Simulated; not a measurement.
# SrTaRh2: what a guessed cell relaxes into, part 2 of 2

The task: take a trial cell of SrTaRh2 to zero force and stress.

DFT PBE, scalar-relativistic, plane waves, PAW. Earlier steps stand in the parts before.

## Step 5: Spin check on a coarse mesh

The input, input.yaml:

```yaml
crystal:
  lattice:
    - [3.17769063, 0.0, 0.0]
    - [0.0, 3.17769063, 0.0]
    - [0.0, 0.0, 9.0480251418]
  atoms:
    - { symbol: Sr, position: [0.0, 0.0, 0.0] }
    - { symbol: Ta, position: [0.5, 0.5, 0.5] }
    - { symbol: Rh, position: [0.0, 0.5, 0.2939003377], spin: 1.0 }
    - { symbol: Rh, position: [0.5, 0.0, 0.7060996623], spin: 1.0 }
basis:
  ecutwfc: 420
kpoints:
  mp_grid: { grid: [6, 6, 2] }
hamiltonian:
  xc: pbe
scf:
  occupations: { method: gaussian, width: 0.1 }
  lower_state_search: "off"
output:
  forces: true
  stress: true
  eigenvalues: true
  populations: true
magnetization:
  spin_polarized: true
```

Started as:

```
$ dft run input.yaml --threads 1 --pin off --max-ram 2560MiB --backend cpu --events-out ev --progress --plain --runs-dir out
```

The program printed, cut to the lines that bear on the results:

```text
[...]
SCF converged after 18 iterations
Magnetization: 0.0001 μB (28.5000 up, 28.5000 down)
Absolute magnetization: 0.0001 μB (∫|ρ↑−ρ↓|, with the PAW one-centre terms)
Spin contamination: 0.0000 ħ² per cell (⟨S²⟩ above its minimum at these occupations)
Per-site moments (μB) at R_I (Å): [(1.5257374146751702e-5, 1.277809414672467), (1.3152344611806023e-5, 1.010573608921794), (3.5678350480829754e-6, 1.010573608921794), (3.5678350483727513e-6, 1.010573608921794)]
Free energy (F): -26280.632903 eV
[...]
E sigma→0 (E₀):  -26280.623011 eV
Entropy (-TS):   -0.019784 eV (-4.946 meV/atom)
Fermi energy:    13.153210 eV
[...]
--- Forces (eV/Å), atoms counted from 1 ---
  atom   1  Sr     0.00000000     0.00000000    -0.00000000
  atom   2  Ta    -0.00000000    -0.00000000     0.00000000
  atom   3  Rh     0.00000000     0.00000000     0.00521641
  atom   4  Rh     0.00000000     0.00000000    -0.00521641
[...]
--- Stress (GPa, compression-positive) ---
       -0.015562      -0.000000       0.000000
       -0.000000      -0.015562      -0.000000
        0.000000      -0.000000       0.036137
  P = ⅓ Tr σ = 0.0017 GPa (0.017 kbar)
--- Band table (eV; the first three rows and the last of 40) ---
[...]
--- Löwdin populations: 4 sites ---
  site symbol       q [e]    m [muB]
     0     Sr      8.7926     0.0000
     1     Ta     12.6493     0.0000
     2     Rh     17.3592     0.0000
     3     Rh     17.3592     0.0000
  spilling = 0.014733 (of n_electrons = 57.000000)
```

Run time: 28 s. Hardware: 1 thread of Intel Xeon Platinum 8375C at 2.90GHz (Ice Lake), shared host; peak memory 0.42 GiB.

Site by site:

```csv
atom,Löwdin electrons
Sr1,8.79
Ta2,12.65
Rh3,17.36
Rh4,17.36
```

The Löwdin counts miss 0.84 of the 57 electrons, which the atomic orbitals do not span, so they are no charges.

The same cell is solved with trial moments on Rh. The largest site moment that stays is 0.00 μB and the cell's total 0.00 μB. The workflow keeps spin only above 0.25 μB on a site, so the next run goes without spin.

## Step 6: Relaxation on the finer mesh

The end of the coarse run is made exact in the group found at a tolerance of 0.06 Å and reduced to its primitive cell.

The input, input.yaml:

```yaml
crystal:
  lattice:
    - [3.17769063, 0.0, 0.0]
    - [0.0, 3.17769063, 0.0]
    - [0.0, 0.0, 9.0480251418]
  atoms:
    - { symbol: Sr, position: [0.0, 0.0, 0.0] }
    - { symbol: Ta, position: [0.5, 0.5, 0.5] }
    - { symbol: Rh, position: [0.0, 0.5, 0.2939003377] }
    - { symbol: Rh, position: [0.5, 0.0, 0.7060996623] }
basis:
  ecutwfc: 420
kpoints:
  mp_grid: { grid: [14, 14, 6] }
hamiltonian:
  xc: pbe
scf:
  occupations: { method: gaussian, width: 0.1 }
output:
  forces: true
  stress: true
  eigenvalues: true
  write_density: true
  write_potential: true
  elf: true
  volumetric_format: npy
relax:
  adjacent_minimum: "off"
  f_tol: 0.01
  max_steps: 80
  cell: { stress_tol: 0.05 }
```

Started as:

```
$ dft run input.yaml --threads 1 --pin off --max-ram 2560MiB --backend cpu --events-out ev --progress --plain --runs-dir out
```

The program printed, cut to the lines that bear on the results:

```text
Warning: RAYON_NUM_THREADS=1 ignored (pool sized by the plan → 1); use --threads N
[...]
[... 5 set-up lines as earlier in the session ...]
[...]
Crystal: 4 atoms, lattice volume = 91.364 Å³
Basis set: ecut = 420 eV, 1823 PW (Γ), exchange–correlation on 48×48×128 points (8 copies of the dense FFT grid, shifted against one another)
Bands: 35, of which v1, the nominal top of the filled ones, is band 29 counted from 1 (28 counted from 0)
[... 1 set-up line as earlier in the session ...]
Space group: P-4m2 (ITA 115), of the structure as read, at distance tolerance 4.5e-5 Å
k-points: 144 of 1176 (time reversal used)
[...]
--- Stress (GPa, compression-positive) ---
        0.016297       0.000000       0.000000
        0.000000       0.016297       0.000000
        0.000000       0.000000       0.014310
  P = ⅓ Tr σ = 0.0156 GPa (0.156 kbar)
--- Band table (eV; the first three rows and the last of 144) ---
[...]
--- Relaxed structure (3 steps of the walk, 3 accepted, 1 SCFs on fresh bases) ---
  F+E_penalty+E_count = -26280.64688855 eV   max|allowed force component| = 2.470e-4 eV/Å   (the final SCF, on the basis selected at the relaxed cell)
  cell:  # Å, volume = 91.6943 Å³
    - [3.1917861769050457, 5.978778081160091e-33, 1.6353253128220696e-18]
    - [5.978778081160091e-33, 3.1917861769050457, 7.337591281423747e-33]
    - [4.656357798253017e-18, 2.0892754558229147e-32, 9.000667407245144]
  atoms:
    - { symbol: Sr, position: [2.4849218163152866e-33, 4.84862793427373e-34, 2.953382374560556e-34] }
    - { symbol: Ta, position: [0.5, 0.5, 0.5] }
    - { symbol: Rh, position: [8.962699863000928e-21, 0.5, 0.2937869289850281] }
    - { symbol: Rh, position: [0.5, -4.848627934273723e-34, 0.7062130710149719] }
```

Run time: 3.4 min. Hardware: 1 thread of Intel Xeon Platinum 8375C at 2.90GHz (Ice Lake), shared host; peak memory 0.65 GiB.

The steps of the relaxation:

| step | energy from step 1 (eV/cell) | largest force component (eV/Å) | pressure (GPa) | volume (Å³) |
| --- | --- | --- | --- | --- |
| 1 | 0.0000 | 0.0024 | -0.04 | 91.36 |
| 2 | -0.0010 | 0.0135 | 0.00 | 91.55 |
| 3 | -0.0010 | 0.0003 | 0.02 | 91.69 |
| 4 | -0.0011 | 0.0002 | 0.02 | 91.69 |

Step 1 is the start. Step 4 repeats the geometry before it on a plane-wave basis chosen anew for that cell, so its energy need not be comparable with the rows above.

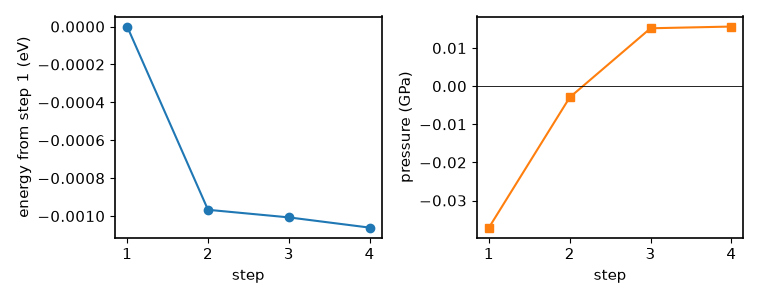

Energy and pressure along the relaxation.

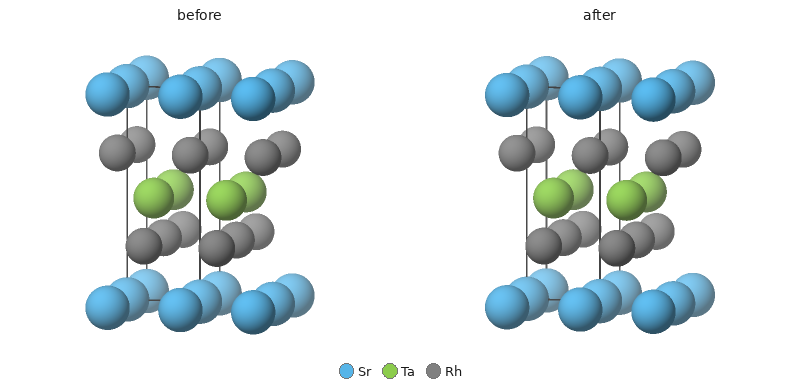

Before and after, at one scale. The change is too small to see at this scale.

|  | before | after | change |
| --- | --- | --- | --- |
| a (Å) | 3.178 | 3.192 | +0.4 % |
| b (Å) | 3.178 | 3.192 | +0.4 % |
| c (Å) | 9.048 | 9.001 | -0.5 % |
| volume (Å³/atom) | 22.84 | 22.92 | +0.4 % |
| shortest distance (Å) | 2.450 | 2.448 | -0.1 % |
| space group (0.01 Å) | P-4m2 | P-4m2 | same |

The run keeps the 8 symmetry operations of the start, so it could not have lowered the symmetry.

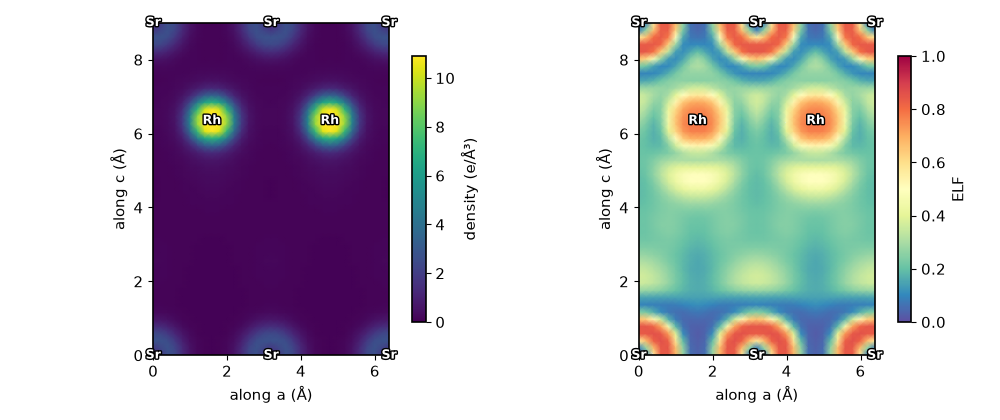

Density (left) and ELF (right) in a lattice plane of the grid's cell (edges 3.19 and 9.00 Å, at 0.000 of the third edge), which holds Sr and Rh. Only atoms in the plane are labelled; the density scale stops at 10.90 e/Å³. Both are smooth fields of the valence electrons: close to the nuclei they are not physical.

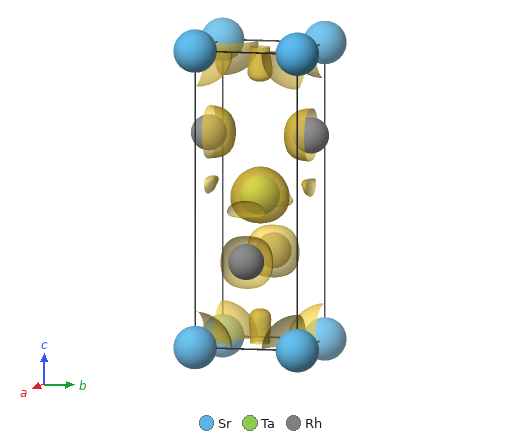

Surface of ELF = 0.44, drawn in one cell.

Maxima of ELF outside the ion cores: 0.55 between the atoms, 2.3 Å from Sr; 0.50 on the Ta–Ta line, 1.6 Å from Ta.

## Step 7: Summary of results

This closing draws on all 2 parts. Changes of volume or cell count from the first structure of part 1.

| quantity | value |
| --- | --- |
| symmetry at the end (tolerance 0.05 Å) | space group P-4m2 (No. 115) |
| conventional cell | a = 3.192 Å, b = 3.192 Å, c = 9.001 Å, α = 90.00°, β = 90.00°, γ = 90.00° |
| volume | 22.92 Å³/atom |
| energy over the elements | +0.40 eV/atom |
| gap on the mesh | none (metal) |

What this shows: The space group P-4m2 (No. 115) is kept, and the volume per atom grows by 12.4 % from the first guess. The formation energy is positive, so the separate elements lie lower. No finished test with a distortion of lower symmetry is shown, so the end may be a saddle point. Spin-orbit coupling is left out for Ta. Other magnetic orders were not searched.
